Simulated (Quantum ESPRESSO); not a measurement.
# Magnetic state of Mn2Ga2S5 from several starts

Wanted: the moments of Mn2Ga2S5 and the energy of each order that was tried.

Method: PBE with U = 4 eV on Mn d (ortho-atomic projectors); plane waves with GBRV 1.5 PBE potentials, no spin-orbit coupling, in Quantum ESPRESSO 7.5.

### 1. Starting point

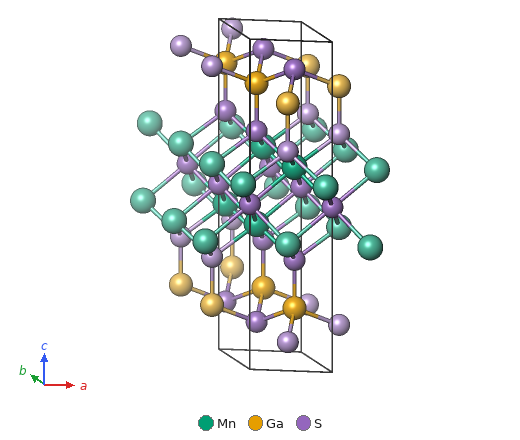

Start, viewed slightly off an axis; manganese teal, gallium orange, sulfur purple. 1×2×1 cells are drawn. Some periodic images of atoms are drawn too.

The cell comes from Materials Project 2023-11-01, a database of computed structures, and need not be the stable phase.

### 2. Run 1, typed as ferro ++

The signs are those of the starting moments on the seeded atoms, the atoms that are given a moment.

pw.in reads:

```
&CONTROL
  calculation = 'scf'
  prefix = 'pwscf'
  outdir = './tmp'
  pseudo_dir = './pseudo'
  disk_io = 'nowf'
  tprnfor = .true.
  tstress = .true.
/
&SYSTEM
  ibrav = 0
  celldm(1) = 8
  nat = 9
  ntyp = 3
  ecutwfc = 40
  ecutrho = 280
  nbnd = 67
  occupations = 'smearing'
  smearing = 'fd'
  degauss = 0.00146997
  nspin = 2
  starting_magnetization(1) = 0.3
  starting_magnetization(2) = 0
  starting_magnetization(3) = 0
/
&ELECTRONS
  conv_thr = 1.8d-08
  electron_maxstep = 150
  mixing_beta = 0.3
/
ATOMIC_SPECIES
Mn     54.9380 mn_pbe_v1.5.uspp.F.UPF
Ga     69.7230 ga_pbe_v1.4.uspp.F.UPF
S      32.0600 s_pbe_v1.4.uspp.F.UPF
CELL_PARAMETERS alat
   0.8806016239197    0.0000000000000    0.0000000000000
  -0.4403008119717    0.7626233769333    0.0000000000000
   0.0000000000000    0.0000000000000    3.6220040480000
ATOMIC_POSITIONS crystal
Mn      0.3333333300    0.6666666700    0.4018990000
Mn      0.6666666700    0.3333333300    0.5981010000
Ga      0.3333333300    0.6666666700    0.8286040000
Ga      0.6666666700    0.3333333300    0.1713960000
S       0.0000000000    0.0000000000    0.5000000000
S       0.3333333300    0.6666666700    0.6831100000
S       0.6666666700    0.3333333300    0.3168900000
S       0.3333333300    0.6666666700    0.1058920000
S       0.6666666700    0.3333333300    0.8941080000
K_POINTS automatic
8 8 2 0 0 0
HUBBARD {ortho-atomic}
U Mn-3d 4.0000
```

Launch:

```bash
> OMP_NUM_THREADS=1 mpirun -n 4 pw.x -nk 4 -in pw.in > pw.out
```

Log:

```text
Program PWSCF v.7.5 starts

     Message from routine setup:
     using ibrav=0 with symmetry is DISCOURAGED, use correct ibrav instead

     K-points division:     npool     =       4
     Subspace diagonalization in iterative solution of the eigenvalue problem:

     G-vector sticks info
     --------------------
     sticks:   dense  smooth     PW     G-vecs:    dense   smooth      PW
     Sum         955     547    163                98717    42543    6969

     Using Slab Decomposition

     bravais-lattice index     =            0
     lattice parameter (alat)  =       8.0000  a.u.
     unit-cell volume          =    1245.3989 (a.u.)^3
     number of atoms/cell      =            9
     number of atomic types    =            3
     number of electrons       =        98.00
     number of Kohn-Sham states=           67
     kinetic-energy cutoff     =      40.0000  Ry
     charge density cutoff     =     280.0000  Ry
     scf convergence threshold =      1.8E-08
     mixing beta               =       0.3000
     number of iterations used =            8  plain     mixing
     Exchange-correlation=  SLA  PW   PBX  PBC
                           (   1   4   3   4   0   0   0)
     Hubbard projectors: ortho-atomic
     Hubbard parameters of DFT+U (Dudarev formulation) in eV:
     U(Mn-3d) =  4.0000

     Internal variables: lda_plus_u =T, lda_plus_u_kind = 0

     Internal variables: orbital_resolved =F, hub_pot_fix =F, apply_U = F

     celldm(1)=   8.000000  celldm(2)=   0.000000  celldm(3)=   0.000000
     celldm(4)=   0.000000  celldm(5)=   0.000000  celldm(6)=   0.000000

     crystal axes: (cart. coord. in units of alat)
               a(1) = (   0.880602   0.000000   0.000000 )
               a(2) = (  -0.440301   0.762623   0.000000 )
               a(3) = (   0.000000   0.000000   3.622004 )

     reciprocal axes: (cart. coord. in units 2 pi/alat)
               b(1) = (  1.135587  0.655632 -0.000000 )
               b(2) = (  0.000000  1.311263  0.000000 )
               b(3) = (  0.000000 -0.000000  0.276090 )

     PseudoPot. # 1 for Mn read from file:
     mn_pbe_v1.5.uspp.F.UPF
     Pseudo is Ultrasoft + core correction, Zval = 15.0
     Generated by new atomic code, or converted to UPF format
     Using radial grid of  859 points,  6 beta functions with:
                l(1) =   0
                l(2) =   0
                l(3) =   1
                l(4) =   1
                l(5) =   2
                l(6) =   2
     Q(r) pseudized with  8 coefficients,  rinner =    0.950   0.950   0.950
                                                       0.950   0.950

     PseudoPot. # 2 for Ga read from file:
     ga_pbe_v1.4.uspp.F.UPF
     Pseudo is Ultrasoft + core correction, Zval = 19.0
     Generated by new atomic code, or converted to UPF format
     Using radial grid of  871 points,  6 beta functions with:
                l(1) =   0
                l(2) =   0
                l(3) =   1
                l(4) =   1
                l(5) =   2
                l(6) =   2
     Q(r) pseudized with  8 coefficients,  rinner =    1.250   1.250   1.250
                                                       1.250   1.250

     PseudoPot. # 3 for S  read from file:
     s_pbe_v1.4.uspp.F.UPF
     Pseudo is Ultrasoft + core correction, Zval =  6.0
     Generated by new atomic code, or converted to UPF format
     Using radial grid of  907 points,  6 beta functions with:
                l(1) =   0
                l(2) =   0
                l(3) =   1
                l(4) =   1
                l(5) =   2
                l(6) =   2
     Q(r) pseudized with  8 coefficients,  rinner =    1.300   1.300   1.300
                                                       1.300   1.300

     atomic species   valence    mass     pseudopotential
     Mn               15.00    54.93800     Mn( 1.00)
     Ga               19.00    69.72300     Ga( 1.00)
     S                 6.00    32.06000     S ( 1.00)

     Starting magnetic structure
     atomic species   magnetization
     Mn              0.300
     Ga              0.000
     S               0.000

     12 Sym. Ops., with inversion, found

   Cartesian axes

     site n.     atom                  positions (alat units)
         1        Mn     tau(   1) = (  -0.0000000   0.5084156   1.4556798  )
         2        Mn     tau(   2) = (   0.4403008   0.2542078   2.1663242  )
         3        Ga     tau(   3) = (  -0.0000000   0.5084156   3.0012070  )
         4        Ga     tau(   4) = (   0.4403008   0.2542078   0.6207970  )
         5        S      tau(   5) = (   0.0000000   0.0000000   1.8110020  )
         6        S      tau(   6) = (  -0.0000000   0.5084156   2.4742272  )
         7        S      tau(   7) = (   0.4403008   0.2542078   1.1477769  )
         8        S      tau(   8) = (  -0.0000000   0.5084156   0.3835413  )
         9        S      tau(   9) = (   0.4403008   0.2542078   3.2384628  )

     number of k points=    20  Fermi-Dirac smearing, width (Ry)=  0.0015
                       cart. coord. in units 2pi/alat
        k(    1) = (   0.0000000   0.0000000   0.0000000), wk =   0.0078125
        k(    2) = (   0.0000000   0.0000000  -0.1380451), wk =   0.0078125
        k(    3) = (   0.0000000   0.1639079   0.0000000), wk =   0.0468750
        k(    4) = (   0.0000000   0.1639079  -0.1380451), wk =   0.0468750
        k(    5) = (   0.0000000   0.3278158   0.0000000), wk =   0.0468750
        [... 15 further k-points ...]

     Dense  grid:    98717 G-vectors     FFT dimensions: (  40,  40, 160)

     Smooth grid:    42543 G-vectors     FFT dimensions: (  30,  30, 120)

     Check: negative core charge=   -0.000018
     Generating pointlists ...
     new r_m :   0.2452 (alat units)  1.9615 (a.u.) for type    1
     new r_m :   0.2174 (alat units)  1.7390 (a.u.) for type    2
     new r_m :   0.2174 (alat units)  1.7390 (a.u.) for type    3

     Initial potential from superposition of free atoms

     starting charge      94.9996, renormalised to      98.0000

     STARTING HUBBARD OCCUPATIONS:

     =================== HUBBARD OCCUPATIONS ===================
     ------------------------ ATOM    1 ------------------------
     Tr[ns(  1)] (up, down, total) =   5.00000  0.00000  5.00000
     Atomic magnetic moment for atom   1 =   5.00000
     [... lines left out ...]
     ------------------------ ATOM    2 ------------------------
     Tr[ns(  2)] (up, down, total) =   5.00000  0.00000  5.00000
     Atomic magnetic moment for atom   2 =   5.00000
     [... lines left out ...]
     Number of occupied Hubbard levels =   10.0000

     Atomic wfc used for Hubbard projectors are orthogonalized

     Starting wfcs are   70 randomized atomic wfcs

     Self-consistent Calculation

     iteration #  1     ecut=    40.00 Ry     beta= 0.30
     Davidson diagonalization with overlap
     ethr =  1.00E-02,  avg # of iterations =  7.0

     =================== HUBBARD OCCUPATIONS ===================
     ------------------------ ATOM    1 ------------------------
     Tr[ns(  1)] (up, down, total) =   1.92184  0.13009  2.05193
     Atomic magnetic moment for atom   1 =   1.79175
     [... lines left out ...]
     ------------------------ ATOM    2 ------------------------
     Tr[ns(  2)] (up, down, total) =   1.92184  0.13009  2.05193
     Atomic magnetic moment for atom   2 =   1.79175
     [... lines left out ...]
     Number of occupied Hubbard levels =    4.1039

     total energy              =   -1345.06616953 Ry
     estimated scf accuracy    <      65.65116753 Ry

     total magnetization       =     3.11 Bohr mag/cell
     absolute magnetization    =     4.32 Bohr mag/cell

     iteration #  2     ecut=    40.00 Ry     beta= 0.30
     Davidson diagonalization with overlap
     ethr =  1.00E-02,  avg # of iterations =  9.2

     total energy              =   -1320.80325698 Ry
     estimated scf accuracy    <    1792.82004435 Ry

     total magnetization       =     1.33 Bohr mag/cell
     absolute magnetization    =     1.38 Bohr mag/cell

     iteration #  3     ecut=    40.00 Ry     beta= 0.30
     Davidson diagonalization with overlap
     ethr =  1.00E-02,  avg # of iterations =  6.4

     total energy              =   -1367.56359085 Ry
     estimated scf accuracy    <     117.06471995 Ry

     total magnetization       =     0.92 Bohr mag/cell
     absolute magnetization    =     1.02 Bohr mag/cell

     [... further iterations left out ...]

     iteration # 12     ecut=    40.00 Ry     beta= 0.30
     Davidson diagonalization with overlap
     ethr =  4.64E-08,  avg # of iterations =  2.5

     total energy              =   -1373.88135318 Ry
     estimated scf accuracy    <       0.00000847 Ry

     total magnetization       =    10.00 Bohr mag/cell
     absolute magnetization    =    10.02 Bohr mag/cell

     iteration # 13     ecut=    40.00 Ry     beta= 0.30
     Davidson diagonalization with overlap
     ethr =  8.65E-09,  avg # of iterations =  3.5

     total energy              =   -1373.88135580 Ry
     estimated scf accuracy    <       0.00000102 Ry

     total magnetization       =    10.00 Bohr mag/cell
     absolute magnetization    =    10.02 Bohr mag/cell

     iteration # 14     ecut=    40.00 Ry     beta= 0.30
     Davidson diagonalization with overlap
     ethr =  1.04E-09,  avg # of iterations =  3.7

     total energy              =   -1373.88135610 Ry
     estimated scf accuracy    <       0.00000033 Ry

     total magnetization       =    10.00 Bohr mag/cell
     absolute magnetization    =    10.02 Bohr mag/cell

     iteration # 15     ecut=    40.00 Ry     beta= 0.30
     Davidson diagonalization with overlap
     ethr =  3.36E-10,  avg # of iterations =  2.2

     Magnetic moment per site  (integrated on atomic sphere of radius R)
     atom   1 (R=0.245)  charge= 13.0305  magn=  4.4116
     atom   2 (R=0.245)  charge= 13.0305  magn=  4.4116
     atom   3 (R=0.217)  charge= 16.5623  magn=  0.0129
     atom   4 (R=0.217)  charge= 16.5623  magn=  0.0129
     atom   5 (R=0.217)  charge=  3.6417  magn=  0.0738
     atom   6 (R=0.217)  charge=  3.6528  magn=  0.0417
     atom   7 (R=0.217)  charge=  3.6528  magn=  0.0417
     atom   8 (R=0.217)  charge=  3.5839  magn=  0.0171
     atom   9 (R=0.217)  charge=  3.5839  magn=  0.0171

     End of self-consistent calculation

     =================== HUBBARD OCCUPATIONS ===================
     ------------------------ ATOM    1 ------------------------
     Tr[ns(  1)] (up, down, total) =   4.96247  0.28803  5.25051
     Atomic magnetic moment for atom   1 =   4.67444
     [... lines left out ...]
     ------------------------ ATOM    2 ------------------------
     Tr[ns(  2)] (up, down, total) =   4.96247  0.28803  5.25051
     Atomic magnetic moment for atom   2 =   4.67444
     [... lines left out ...]
     Number of occupied Hubbard levels =   10.5010

     [... lines left out ...]
     the Fermi energy is     8.0055 ev

!    total energy              =   -1373.88135619 Ry
     estimated scf accuracy    <          4.8E-09 Ry
     smearing contrib. (-TS)   =      -0.00002277 Ry
     internal energy E=F+TS    =   -1373.88133342 Ry

     The total energy is F=E-TS. E is the sum of the following terms:
     one-electron contribution =   -1194.11038544 Ry
     hartree contribution      =     629.00599377 Ry
     xc contribution           =    -192.97114211 Ry
     ewald contribution        =    -615.89351642 Ry
     Hubbard energy            =       0.08771677 Ry

     total magnetization       =    10.00 Bohr mag/cell
     absolute magnetization    =    10.02 Bohr mag/cell

     convergence has been achieved in  15 iterations

     Forces acting on atoms (cartesian axes, Ry/au):

     atom    1 type  1   force =     0.00000000    0.00000000    0.00236868
     atom    2 type  1   force =     0.00000000   -0.00000000   -0.00236868
     atom    3 type  2   force =    -0.00000000    0.00000000   -0.00950329
     atom    4 type  2   force =     0.00000000    0.00000000    0.00950329
     atom    5 type  3   force =    -0.00000000    0.00000000    0.00000000
     atom    6 type  3   force =    -0.00000000   -0.00000000    0.02387222
     atom    7 type  3   force =    -0.00000000   -0.00000000   -0.02387222
     atom    8 type  3   force =     0.00000000    0.00000000    0.00079043
     atom    9 type  3   force =     0.00000000    0.00000000   -0.00079043

     Total force =     0.036508     Total SCF correction =     0.000150

     Computing stress (Cartesian axis) and pressure

          total   stress  (Ry/bohr**3)                   (kbar)     P=       18.62
   0.00013948   0.00000000   0.00000000           20.52        0.00        0.00
   0.00000000   0.00013948   0.00000000            0.00       20.52        0.00
  -0.00000000  -0.00000000   0.00010074           -0.00       -0.00       14.82

=------------------------------------------------------------------------------=
   JOB DONE.
=------------------------------------------------------------------------------=
```

Elapsed: 5.3 min, on 4 MPI ranks of Arm Neoverse N1, shared host; peak memory 1.1 GiB.

Spin moment in the atom's sphere by atom:

```tsv
atom	spin moment in the atom's sphere (μB)
Mn1	4.41
Mn2	4.41
Ga3	0.01
Ga4	0.01
S5	0.07
S6	0.04
S7	0.04
S8	0.02
S9	0.02
```

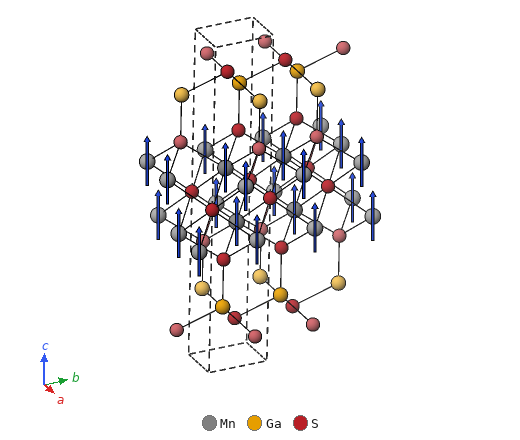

Spin moment in the atom's sphere as arrows, the longest 4.41 μB. Up and down stand for the sign. Arrows give size and sign along the axis of quantisation, drawn up and down the page. 1×2×1 cells are drawn. Some periodic images of atoms are drawn too.

Read from the output:

```
smearing term TS       : 3.10e-4 eV
pressure               : 1.862 GPa
magnetization          : 9.998 μB
absolute magnetization : 10.02 μB
final state            : ferromagnetic
```

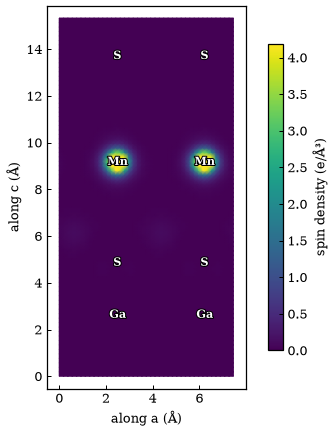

Spin density in the ac plane at fractional y = 0.333, with atoms of Mn and Ga and S within 0.2 Å of it.

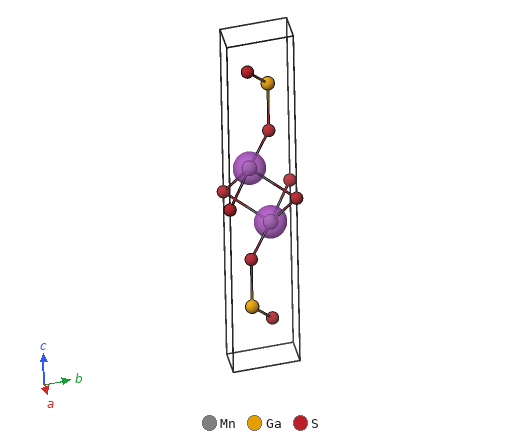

Surface of spin density = 0.51 e/Å³, which holds about 70 % of the integral of its size.

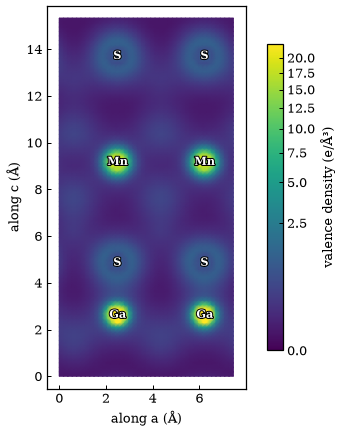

Valence density in the ac plane at fractional y = 0.333, with atoms of Mn and Ga and S within 0.2 Å of it. It is the smooth field of the valence electrons, not physical close to the nuclei. The colour scale is stretched toward low values.

(Continued in part 2 of 3.)

[Logs and program files are shortened in this print: banners, set-up blocks, solver, clock and traceback lines can be left out without a mark of their own.]

[Logs are printed without paths, hosts, clocks, repeated set-up lines and the standing remarks that a program may print on its own settings, such as how far it seeks lower states.]

[Hosts, paths, dates, database ids (printed as entryN), source tags and the programs' standing remarks are cut or masked in the printed files.]

[Where a cell is said to come from a database of computed structures, the database is the Materials Project.]
